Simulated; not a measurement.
# CrNi: what changed settings do

Aim: change settings of a sound input for CrNi at random, sound and unsound, see how each run ends, and step back from each failure until it runs.

Program: an electronic-structure code. Level of theory: DFT PBE, scalar-relativistic, plane waves, PAW for the reference; the trials change it, as their inputs show. These are calculated values, not measurements.

2 further runs of the same task are left out: 2 set aside as unsound or not needed.

**1. The structure to begin with**

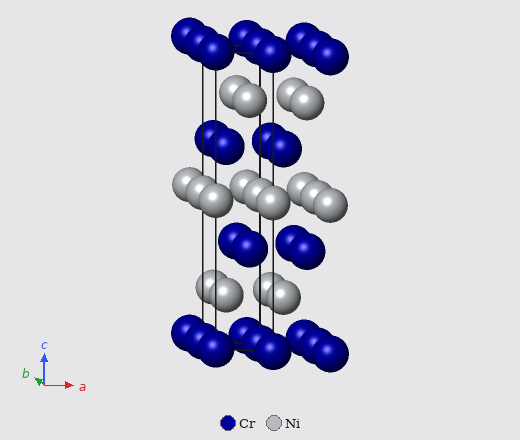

The starting structure, seen slightly off an axis (chromium blue, nickel light grey). 2×2×1 cells are drawn. Atoms on the faces are drawn again on the opposite ones. The cell drawn here is the conventional one.

Structure file:

```
Cr Ni
1.0
     1.24449    0.71851    4.14780
    -1.24449    0.71851    4.14780
     0.00000   -1.43702    4.14780
Cr Ni
1 1
Direct
  0.00000 0.00000 0.00000
  0.50000 0.50000 0.50000
```

Source of the structure: the Materials Project (structure only). It is taken as it stands there.

**2. The reference input**

The input, input.yaml:

```yaml
crystal:
  lattice:
    - [1.2444927944, 0.7185082499, 4.1478027932]
    - [-1.2444927944, 0.7185082499, 4.1478027932]
    - [0.0, -1.4370164998, 4.1478027932]
  atoms:
    - { symbol: Cr, position: [0.0, 0.0, 0.0], spin: 3.0 }
    - { symbol: Ni, position: [0.5, 0.5, 0.5], spin: 2.0 }
basis:
  ecutwfc: 420
kpoints:
  mp_grid: { grid: [6, 6, 6] }
hamiltonian:
  xc: pbe
scf:
  occupations: { method: gaussian, width: 0.1 }
  lower_state_search: "off"
output:
  forces: true
  stress: true
  eigenvalues: true
  populations: true
magnetization:
  spin_polarized: true
```

Its results, from an earlier run: -4608.5821 eV/atom at zero smearing, pressure 1.67 GPa, largest force 0.000 eV/Å, no gap on the mesh, in 29 SCF cycles and 12 s.

The inputs are trials, many of them unsound on purpose. Their numbers show the effect of the settings and aren't properties of the material. Energies are extrapolated to zero smearing. Many trials also carry a cap on SCF cycles, which stays when other changes are undone.

**3. Trial 1**

The input, input.yaml:

```yaml
crystal:
  lattice:
    - [1.2444927944, 0.7185082499, 4.1478027932]
    - [-1.2444927944, 0.7185082499, 4.1478027932]
    - [0.0, -1.4370164998, 4.1478027932]
  atoms:
    - { symbol: Cr, position: [0.0, 0.0, 0.0] }
    - { symbol: Ni, position: [0.5, 0.5, 0.5] }
basis:
  ecutwfc: 420
kpoints:
  mp_grid: { grid: [6, 6, 6] }
hamiltonian:
  xc: pbe
  dispersion: none
scf:
  occupations: { method: fermi_dirac, width: "0.01 Ry" }
output:
  forces: true
  stress: true
  eigenvalues: true
```

The run is started by

```bash
$ dft run input.yaml --threads 1 --pin off --max-ram 1331MiB --backend cpu --events-out ev --progress --plain --runs-dir out
```

The log of the run, shortened:

```text
Warning: RAYON_NUM_THREADS=1 ignored (pool sized by the plan → 1); use --threads N
[...]
Pseudopotentials: kind: paw
Pseudopotential: Cr, paw, valence charge 14, recommended cutoff 420 eV (normal), Cr.paw
Pseudopotential: Ni, paw, valence charge 18, recommended cutoff 420 eV (normal), Ni.paw
Functional definition: PBE
[...]
Crystal: 2 atoms, lattice volume = 22.253 Å³
Basis set: ecut = 420 eV, 421 PW (Γ), FFT grids on a1−a3, a2−a3, a3, exchange–correlation on 36×36×60 points (8 copies of the dense FFT grid, shifted against one another)
Bands: 20, of which v1, the nominal top of the filled ones, is band 16 counted from 1 (15 counted from 0)
Symmetry: 12 space group operations
Space group: R-3m (ITA 166), of the structure as read, at distance tolerance 2.8e-5 Å
k-points: 32 of 216
[...]
SCF iter   1: F=—  HF=-9217.251854 eV  |F-HF|=—  |Δ(HF+E_count)|=         —  Δρ=2.13e-2  dr2=1.12e-1  ethr=1.77e-3  ⟨swp⟩=3.8  Hψ=2294  notcnv=0
[...]
SCF iter   6: F=-9217.246609 eV  HF=-9217.246609 eV  |F-HF|=3.42e-9  |Δ(HF+E_count)|=   1.78e-6  Δρ=2.54e-5  dr2=5.03e-8  ethr=3.13e-10  ⟨swp⟩=4.2  Hψ=3082  notcnv=0
[...]
SCF converged after 6 iterations
Free energy (F): -9217.246609 eV
[...]
E sigma→0 (E₀):  -9217.162911 eV
Entropy (-TS):   -0.167396 eV (-83.698 meV/atom)
Fermi energy:    19.068144 eV
[...]
--- Forces (eV/Å), atoms counted from 1 ---
  atom   1  Cr    -0.00000000     0.00000000     0.00000000
  atom   2  Ni    -0.00000000    -0.00000000    -0.00000000
[...]
--- Stress (GPa, compression-positive) ---
        1.256429       0.000000      -0.000000
        0.000000       1.256429       0.000000
       -0.000000       0.000000       4.761746
  P = ⅓ Tr σ = 2.4249 GPa (24.249 kbar)
--- Band table (eV; the first three rows and the last of 32) ---
  k-point 0: bands = ["-84.4485", "-52.6429", "-44.9890", "-44.6659", "-44.6659", "-24.0909", "-23.4553", "-23.4553", "10.3786", "14.3994", "16.9251", "16.9251", "17.2339", "17.4883", "17.4883", "18.8185", "19.0454", "19.0454", "20.7190", "20.7190"]
[...]
```

Run time: 2.1 s. Hardware: 1 thread of an x86-64 CPU, shared host; peak memory 0.31 GiB.

The run converges in 6 SCF iterations on 32 irreducible k-points: pressure 2.42 GPa, no gap on the mesh.

**4. Trial 2**

The input, input.yaml:

```yaml
crystal:
  lattice:
    - [1.2444927944, 0.7185082499, 4.1478027932]
    - [-1.2444927944, 0.7185082499, 4.1478027932]
    - [0.0, -1.4370164998, 4.1478027932]
  atoms:
    - { symbol: Cr, position: [0.0, 0.0, 0.0] }
    - { symbol: Ni, position: [0.5, 0.5, 0.5] }
basis:
  ecutwfc: 420
kpoints:
  mp_grid: { grid: [6, 5, 2] }
hamiltonian:
  xc: pbe
scf:
  occupations: { method: gaussian, width: 0.1 }
  max_iter: 3
  convergence: { accept_max_iter: true }
output:
  forces: true
  stress: true
  eigenvalues: true
```

The run is started by

```bash
$ dft run input.yaml --threads 1 --pin off --max-ram 1331MiB --backend cpu --events-out ev --progress --plain --runs-dir out
```

The log of the run:

```text
Warning: crystal.symmetry: narrowed to the stabiliser of the k-point mesh — unitary ops 12 → 2; excluded 10 operations that carry a point of the 6×5×2 mesh (shift [0, 0, 0]) off the mesh (the run samples exactly the mesh kpoints.mp_grid names, as under crystal.symmetry.detect: false, and its converged state has the mesh's symmetry, not the crystal's; ε∞, the Born charges and the force constants of a linear response (`dielectric:` by the response, `phonons.method: dfpt`) are averaged over those of the crystal's operations that the state keeps within a tolerance, where `mesh_tensors`, `unaveraged_element` or `gamma_mean_max_change_ev_ang2` stands beside them; a row that `dielectric.field_direction` solves alone is averaged likewise, with nothing beside; a Γ-centred mesh of equal divisions is mapped onto itself by every operation and keeps the whole group, as does a half-shifted one under kpoints.further_shifts: images)
Warning: output.stress: scf.convergence.accept_max_iter lets an SCF close with its threshold on dr2 unmet. What such a close leaves in the stress no threshold then bounds, and a free energy that looks settled does not show it. To mend it, remove scf.convergence.accept_max_iter
settings of this run that can trade accuracy for cost: scf.convergence.accept_max_iter: true. Do not mix this run's numbers with those of runs without the same settings; the input reference describes each key
Warning: RAYON_NUM_THREADS=1 ignored (pool sized by the plan → 1); use --threads N
basis.fft_grid_basis auto: the FFT boxes are laid along the combinations [[1, 0, -1], [0, 1, -1], [0, 0, 1]] of the cell's own vectors, 2.489, 2.489 and 4.390 Å long. The dense box has 18×18×30 points. Along the cell's own vectors, as sized, it would have 30×30×30, 2.78 times as many. Of the 12 symmetry operations that the crystal satisfies within crystal.symmetry.tolerance (time reversal apart; of a slab, those that keep its plane) the dense box along the cell's own vectors carries 12, and the one as laid loses 8 of those. basis.fft_grid_basis: typed keeps the cell's own vectors: state it where this run's energies or levels are differenced outside the engine with another run's, or held beside a run that keeps those vectors.
Engine: dft, x86_64-unknown-linux-gnu
Pseudopotentials: kind: paw
Pseudopotential: Cr, paw, valence charge 14, recommended cutoff 420 eV (normal), Cr.paw
Pseudopotential: Ni, paw, valence charge 18, recommended cutoff 420 eV (normal), Ni.paw
Functional definition: PBE
  parameter kappa = 0.804
  parameter beta = 0.06672455060314922
  exchange = pbe_x(kappa = kappa, mu = beta*pi^2/3)
  correlation = pbe_c(beta = beta)
Crystal: 2 atoms, lattice volume = 22.253 Å³
Basis set: ecut = 420 eV, 421 PW (Γ), FFT grids on a1−a3, a2−a3, a3, exchange–correlation on 36×36×60 points (8 copies of the dense FFT grid, shifted against one another)
Bands: 20, of which v1, the nominal top of the filled ones, is band 16 counted from 1 (15 counted from 0)
Symmetry: 2 space group operations
k-points: 32 of 60
Non-local potential: Cr, projectors of the file, l = 0: 3, l = 1: 2, l = 2: 3, l = 3: 1
Non-local potential: Ni, projectors of the file, l = 0: 3, l = 1: 2, l = 2: 3, l = 3: 1
PAW form: soft (Blöchl's): semilocal exchange-correlation on the pseudo side does not see the compensation charge
PAW one-centre angular grid: Cr, 590 points (default); XC on 64 Gauss nodes
PAW one-centre angular grid: Ni, 590 points (default); XC on 64 Gauss nodes
Initial density: superposition of atomic densities (neutral atoms: chi_scale 0, normalization atom), corrected by the library's trained network
Initial wavefunctions: pseudopotential atomic-orbital guess
Functional: x = pbe(κ = 0.804, μ = 0.2195149727645171), c = pbe(β = 0.06672455060314922)
SCF iter   1: F=—  HF=-9217.159258 eV  |F-HF|=—  |Δ(HF+E_count)|=         —  Δρ=2.63e-2  dr2=1.59e-1  ethr=1.77e-3  ⟨swp⟩=4.5  Hψ=5795  notcnv=0
preconditioner: auto → none  [metal: Δε(μ)=0.062 eV  Ē_g=4.527 eV  σ=0.100 eV  W_gap=0.34  n_scr=2 (ndim 8)  ℏωp=31.5 eV  f_vac=0.000  D(μ)=2.82/eV (n_scr^D=36)  sad-step TF]
SCF iter   2: F=—  HF=-9217.154254 eV  |F-HF|=—  |Δ(HF+E_count)|=   5.00e-3  Δρ=2.00e-2  dr2=1.09e-1  ethr=4.96e-4  ⟨swp⟩=3.0  Hψ=3576  notcnv=0
SCF iter   3: F=-9217.144270 eV  HF=-9217.148930 eV  |F-HF|=4.66e-3  |Δ(HF+E_count)|=   5.32e-3  Δρ=4.46e-3  dr2=5.14e-3  ethr=3.39e-4  ⟨swp⟩=3.0  Hψ=3500  notcnv=0
stopped at the declared iteration budget: scf.max_iter = 3 spent with dr2 = 5.1e-3 eV against the standard gate 1.0e-7 eV (scf.convergence.accept_max_iter; the run is reported unconverged — every observable carries the unconverged density's error)
SCF 1 stopped at its iteration budget after 3 iterations (unconverged): F = -9217.144270 eV  dr2 = 5.14e-3
SCF stopped at the declared iteration budget after 3 iterations (unconverged)
Free energy (F): -9217.144270 eV
Harris-Foulkes:  -9217.148930 eV  (|F-HF|=4.66e-3)
Internal energy: -9217.128527 eV  (E = F + TS)
E sigma→0 (E₀):  -9217.136399 eV
Entropy (-TS):   -0.015743 eV (-7.871 meV/atom)
Fermi energy:    19.133380 eV
--- Per-component energies (eV) ---
  E_band       = -420.591230
  E_kinetic    = 626.764109
  E_local      = -4710.428116  (includes V_loc(G=0)·N_el)
  E_nonlocal   = 711.299468
  E_hartree    = 1999.567369
  E_xc         = -225.512813
  E_vxc        = -288.930340  (∫ρ·V_xc dr)
  E_paw        = -2822.686386  (= ΣΔE_a)
  E_vpaw       = -761.422015  (= ΣTr[D̂ρ^β])
  E_aug_tail   = 0.000873  (compensation charges beyond the density's cutoff)
  E_ewald      = -4796.133031
  E_smearing   = -0.015743  (= −TS)
  E_closure    = -0.000000  (closes the sum)
  Σ components = -9217.144270   (vs F -9217.144270, Δ=0.00e0)
--- Forces (eV/Å), atoms counted from 1 ---
  atom   1  Cr     0.00000000     0.00000000     0.00000000
  atom   2  Ni     0.00000000     0.00000000     0.00000000
  max |Σ_I F_I| component: 0.00e0 eV/Å
--- Stress (GPa, compression-positive) ---
       -2.343478      -1.381860      -1.067881
       -1.381401       0.311709       0.517527
       -1.066479       0.521225       6.099548
  P = ⅓ Tr σ = 1.3559 GPa (13.559 kbar)
--- Band table (eV; the first three rows and the last of 32) ---
  k-point 0: bands = ["-84.4275", "-52.6169", "-44.9767", "-44.6568", "-44.6246", "-24.0994", "-23.4316", "-23.3972", "10.3790", "14.4066", "16.9385", "16.9502", "17.2385", "17.4995", "17.5170", "18.8102", "19.0790", "19.0839", "20.7184", "20.7412"]
  k-point 1: bands = ["-84.4052", "-52.4571", "-44.9561", "-44.8086", "-44.6787", "-24.2364", "-23.9727", "-23.6190", "15.0702", "15.4557", "15.7008", "16.1119", "16.7673", "17.5208", "17.9563", "18.7496", "19.7410", "21.8371", "21.9236", "23.5187"]
  k-point 2: bands = ["-84.4198", "-52.5622", "-44.9692", "-44.6868", "-44.6665", "-24.0560", "-23.7071", "-23.4831", "11.7939", "15.2652", "16.3585", "16.6162", "17.4027", "17.4485", "17.5945", "17.9734", "18.7400", "19.8484", "20.4334", "23.1102"]
  k-point 31: bands = ["-84.4253", "-52.6027", "-44.9723", "-44.6617", "-44.6397", "-24.0947", "-23.4981", "-23.4315", "12.3888", "13.4950", "16.2237", "16.7631", "17.1867", "17.1971", "17.7848", "18.3300", "18.6189", "18.9959", "20.4421", "20.4624"]
settings of this run that can trade accuracy for cost: scf.convergence.accept_max_iter: true. Do not mix this run's numbers with those of runs without the same settings; the input reference describes each key
```

Wall time 3.7 s (1 thread of an x86-64 CPU, shared host); peak memory 0.31 GiB.

The run stops unconverged after 3 SCF iterations (the limit was accepted, so it prints numbers of an unconverged density).

**5. Trial 2, with the SCF limits set back**

Edit input.yaml of step 4 so:

```diff
@@ -16,4 +16,3 @@
   occupations: { method: gaussian, width: 0.1 }
-  max_iter: 3
-  convergence: { accept_max_iter: true }
+  max_iter: 94
 output:
```

The run is started by

```bash
$ dft run input.yaml --threads 1 --pin off --max-ram 1331MiB --backend cpu --events-out ev --progress --plain --runs-dir out
```

The log of the run:

```text
Warning: crystal.symmetry: narrowed to the stabiliser of the k-point mesh — unitary ops 12 → 2; excluded 10 operations that carry a point of the 6×5×2 mesh (shift [0, 0, 0]) off the mesh (the run samples exactly the mesh kpoints.mp_grid names, as under crystal.symmetry.detect: false, and its converged state has the mesh's symmetry, not the crystal's; ε∞, the Born charges and the force constants of a linear response (`dielectric:` by the response, `phonons.method: dfpt`) are averaged over those of the crystal's operations that the state keeps within a tolerance, where `mesh_tensors`, `unaveraged_element` or `gamma_mean_max_change_ev_ang2` stands beside them; a row that `dielectric.field_direction` solves alone is averaged likewise, with nothing beside; a Γ-centred mesh of equal divisions is mapped onto itself by every operation and keeps the whole group, as does a half-shifted one under kpoints.further_shifts: images)
Warning: RAYON_NUM_THREADS=1 ignored (pool sized by the plan → 1); use --threads N
basis.fft_grid_basis auto: the FFT boxes are laid along the combinations [[1, 0, -1], [0, 1, -1], [0, 0, 1]] of the cell's own vectors, 2.489, 2.489 and 4.390 Å long. The dense box has 18×18×30 points. Along the cell's own vectors, as sized, it would have 30×30×30, 2.78 times as many. Of the 12 symmetry operations that the crystal satisfies within crystal.symmetry.tolerance (time reversal apart; of a slab, those that keep its plane) the dense box along the cell's own vectors carries 12, and the one as laid loses 8 of those. basis.fft_grid_basis: typed keeps the cell's own vectors: state it where this run's energies or levels are differenced outside the engine with another run's, or held beside a run that keeps those vectors.
Engine: dft, x86_64-unknown-linux-gnu
Pseudopotentials: kind: paw
Pseudopotential: Cr, paw, valence charge 14, recommended cutoff 420 eV (normal), Cr.paw
Pseudopotential: Ni, paw, valence charge 18, recommended cutoff 420 eV (normal), Ni.paw
Functional definition: PBE
  parameter kappa = 0.804
  parameter beta = 0.06672455060314922
  exchange = pbe_x(kappa = kappa, mu = beta*pi^2/3)
  correlation = pbe_c(beta = beta)
Crystal: 2 atoms, lattice volume = 22.253 Å³
Basis set: ecut = 420 eV, 421 PW (Γ), FFT grids on a1−a3, a2−a3, a3, exchange–correlation on 36×36×60 points (8 copies of the dense FFT grid, shifted against one another)
Bands: 20, of which v1, the nominal top of the filled ones, is band 16 counted from 1 (15 counted from 0)
Symmetry: 2 space group operations
k-points: 32 of 60
Non-local potential: Cr, projectors of the file, l = 0: 3, l = 1: 2, l = 2: 3, l = 3: 1
Non-local potential: Ni, projectors of the file, l = 0: 3, l = 1: 2, l = 2: 3, l = 3: 1
PAW form: soft (Blöchl's): semilocal exchange-correlation on the pseudo side does not see the compensation charge
PAW one-centre angular grid: Cr, 590 points (default); XC on 64 Gauss nodes
PAW one-centre angular grid: Ni, 590 points (default); XC on 64 Gauss nodes
Initial density: superposition of atomic densities (neutral atoms: chi_scale 0, normalization atom), corrected by the library's trained network
Initial wavefunctions: pseudopotential atomic-orbital guess
Functional: x = pbe(κ = 0.804, μ = 0.2195149727645171), c = pbe(β = 0.06672455060314922)
SCF iter   1: F=—  HF=-9217.159165 eV  |F-HF|=—  |Δ(HF+E_count)|=         —  Δρ=2.63e-2  dr2=1.59e-1  ethr=1.77e-3  ⟨swp⟩=3.6  Hψ=2294  notcnv=0
preconditioner: auto → none  [metal: Δε(μ)=0.062 eV  Ē_g=4.527 eV  σ=0.100 eV  W_gap=0.34  n_scr=2 (ndim 8)  ℏωp=31.5 eV  f_vac=0.000  D(μ)=2.82/eV (n_scr^D=36)  sad-step TF]
SCF iter   2: F=—  HF=-9217.154261 eV  |F-HF|=—  |Δ(HF+E_count)|=   4.90e-3  Δρ=2.00e-2  dr2=1.09e-1  ethr=4.96e-4  ⟨swp⟩=1.0  Hψ=896  notcnv=0
SCF iter   3: F=—  HF=-9217.148906 eV  |F-HF|=—  |Δ(HF+E_count)|=   5.35e-3  Δρ=4.51e-3  dr2=5.38e-3  ethr=3.40e-4  ⟨swp⟩=1.0  Hψ=640  notcnv=0
SCF iter   4: F=—  HF=-9217.148680 eV  |F-HF|=—  |Δ(HF+E_count)|=   2.26e-4  Δρ=1.10e-3  dr2=6.52e-5  ethr=1.68e-5  ⟨swp⟩=1.0  Hψ=640  notcnv=0
SCF iter   5: F=—  HF=-9217.148674 eV  |F-HF|=—  |Δ(HF+E_count)|=   6.43e-6  Δρ=2.31e-4  dr2=3.83e-6  ethr=2.04e-7  ⟨swp⟩=2.2  Hψ=1080  notcnv=0
SCF iter   6: F=—  HF=-9217.148673 eV  |F-HF|=—  |Δ(HF+E_count)|=   1.05e-6  Δρ=3.91e-5  dr2=1.43e-7  ethr=1.20e-8  ⟨swp⟩=2.1  Hψ=982  notcnv=0
SCF iter   7: F=-9217.148673 eV  HF=-9217.148673 eV  |F-HF|=2.90e-8  |Δ(HF+E_count)|=   2.82e-8  Δρ=1.60e-5  dr2=2.62e-8  ethr=3.13e-10  ⟨swp⟩=4.6  Hψ=2617  notcnv=0
SCF 1 converged in 7 iterations: F = -9217.148673 eV  dr2 = 2.62e-8
SCF converged after 7 iterations
Free energy (F): -9217.148673 eV
Harris-Foulkes:  -9217.148673 eV  (|F-HF|=2.90e-8)
Internal energy: -9217.132465 eV  (E = F + TS)
E sigma→0 (E₀):  -9217.140569 eV
Entropy (-TS):   -0.016208 eV (-8.104 meV/atom)
Fermi energy:    19.129945 eV
--- Per-component energies (eV) ---
  E_band       = -420.765827
  E_kinetic    = 626.613812
  E_local      = -4713.697249  (includes V_loc(G=0)·N_el)
  E_nonlocal   = 712.171873
  E_hartree    = 2002.354273
  E_xc         = -225.433816
  E_vxc        = -288.825591  (∫ρ·V_xc dr)
  E_paw        = -2823.009199  (= ΣΔE_a)
  E_vpaw       = -761.728577  (= ΣTr[D̂ρ^β])
  E_aug_tail   = 0.000873  (compensation charges beyond the density's cutoff)
  E_ewald      = -4796.133031
  E_smearing   = -0.016208  (= −TS)
  E_closure    = 0.000000  (closes the sum)
  Σ components = -9217.148673   (vs F -9217.148673, Δ=0.00e0)
--- Forces (eV/Å), atoms counted from 1 ---
  atom   1  Cr     0.00000000     0.00000000     0.00000000
  atom   2  Ni     0.00000000     0.00000000     0.00000000
  max |Σ_I F_I| component: 0.00e0 eV/Å
--- Stress (GPa, compression-positive) ---
       -1.831292      -1.434108      -1.064907
       -1.434111       0.668379       0.519434
       -1.064913       0.519433       5.999242
  P = ⅓ Tr σ = 1.6121 GPa (16.121 kbar)
--- Band table (eV; the first three rows and the last of 32) ---
  k-point 0: bands = ["-84.4454", "-52.6083", "-44.9957", "-44.6783", "-44.6394", "-24.0965", "-23.4227", "-23.3818", "10.3760", "14.4051", "16.9231", "16.9351", "17.2353", "17.4860", "17.5072", "18.8071", "19.0873", "19.0923", "20.7211", "20.7483"]
  k-point 1: bands = ["-84.4231", "-52.4486", "-44.9751", "-44.8272", "-44.6963", "-24.2249", "-23.9698", "-23.6058", "15.0572", "15.4664", "15.6859", "16.1168", "16.7541", "17.5024", "17.9564", "18.7328", "19.7478", "21.8505", "21.9201", "23.5189"]
  k-point 2: bands = ["-84.4377", "-52.5536", "-44.9881", "-44.7049", "-44.6847", "-24.0532", "-23.6905", "-23.4752", "11.7905", "15.2598", "16.3489", "16.6027", "17.4032", "17.4320", "17.5783", "17.9773", "18.7474", "19.8607", "20.4355", "23.1097"]
  k-point 31: bands = ["-84.4433", "-52.5941", "-44.9913", "-44.6832", "-44.6545", "-24.0918", "-23.4831", "-23.4222", "12.3808", "13.5020", "16.2110", "16.7528", "17.1744", "17.1843", "17.7648", "18.3236", "18.6299", "19.0107", "20.4462", "20.4698"]
```

It took 2.3 s on 1 thread of an x86-64 CPU, shared host; peak memory 0.31 GiB.

The run converges in 7 SCF iterations on 32 irreducible k-points: energy 11.8 meV per atom above the reference, pressure 1.61 GPa, no gap on the mesh. It warns that the mesh lowers the symmetry.

[end of part 1 of 2]
